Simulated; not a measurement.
# Which band structure is which?

AgCl and AgBr in one structure type (Fm3̄m), both calculated with the LDA functional. They differ in one element alone, Cl and Br, which stand in one column of the periodic table. Each panel has its zero at its own valence-band top.

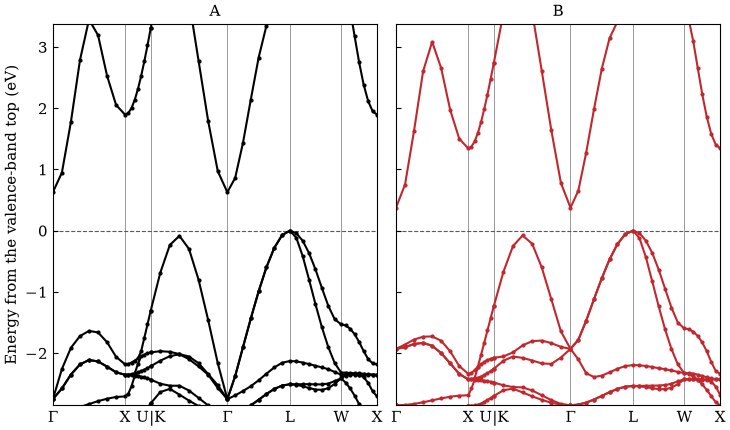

**Which panel shows which compound? The gap falls down the column in these runs.**

A is AgCl and B is AgBr.

| compound | a (Å) | gap on the path (eV) | kind | valence top | conduction bottom |
| --- | --- | --- | --- | --- | --- |
| AgCl | 5.35 | 0.63 | indirect | L | Γ |
| AgBr | 5.74 | 0.38 | indirect | L | Γ |

Both gaps are indirect on this path. Spin–orbit coupling is left out, which matters most for the heaviest of them.

Run times and hardware (LDA, 2 atoms), on shared hosts:

| run | formula | k-mesh | cutoff | dense mesh | hardware | wall time |
| --- | --- | --- | --- | --- | --- | --- |
| cell relaxation | AgCl | 8×8×8 | 420 eV | – | 2 threads of Arm Neoverse V2 | 1.3 s |
| SCF, dense-mesh levels and bands, from a saved state | AgCl | 8×8×8 | 420 eV | 22×22×22 | 2 threads of Arm Neoverse V2 | 4.1 s |
| SCF | AgBr | 10×10×10 | 1170.1 eV | – | 4 threads of Arm Neoverse V1 | 2.3 s |
| SCF, dense-mesh levels and bands, from a saved state | AgBr | 10×10×10 | 1170.1 eV | 16×16×16 | 4 threads of Arm Neoverse V1 | 6.6 s |
